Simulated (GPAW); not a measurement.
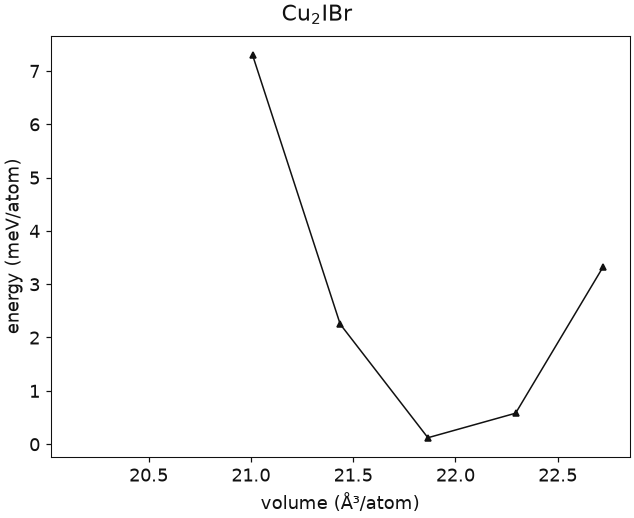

The picture above shows the energy against volume for Cu₂IBr, space group R-3m (No. 166).

The given structure:
```cif
data_structure
_symmetry_space_group_name_H-M 'P 1'
_symmetry_Int_Tables_number 1
_cell_length_a 6.7800
_cell_length_b 6.7800
_cell_length_c 6.7800
_cell_angle_alpha 33.757
_cell_angle_beta 33.757
_cell_angle_gamma 33.757
_cell_volume 85.75
loop_
_atom_site_label
_atom_site_type_symbol
_atom_site_fract_x
_atom_site_fract_y
_atom_site_fract_z
_atom_site_occupancy
I1 I 0.00000 0.00000 0.00000 1
Br1 Br 0.50000 0.50000 0.50000 1
Cu1 Cu 0.24903 0.24903 0.24903 1
Cu2 Cu 0.75097 0.75097 0.75097 1
```

Method: PAW DFT in plane waves, on a grid or in atomic orbitals, no spin polarisation; energies at scaled volumes of the given cell, shape and fractions fixed, counted from the fit's minimum, third-order Birch-Murnaghan fit (GPAW 26.7.0). Level: PBE.

| setting | value |
| --- | --- |
| k mesh | 8×8×8 |
| occupations | Fermi–Dirac |
| smearing width | 0.05 eV |
| potentials | GPAW PAW data sets (gpaw data 1.2.1) |
| wave cutoff | 600 eV |
| program settings | basis pw |

The points at volume 20.15 Å³/atom and 20.58 Å³/atom are left out of the plot. What values does the calculation give there?

| volume (Å³/atom) | energy (meV/atom) |
| --- | --- |
| 20.15 | 27.72 |
| 20.58 | 15.65 |

Limits of the calculation: shape and atomic fractions are frozen while scaling, which makes layered, chain and framework solids too stiff.

Cost: the PBE equation of state behind this (4 atoms in its input) took 32 min (wall time) on one thread of Arm Neoverse V1. The host was shared, so the time is rough.
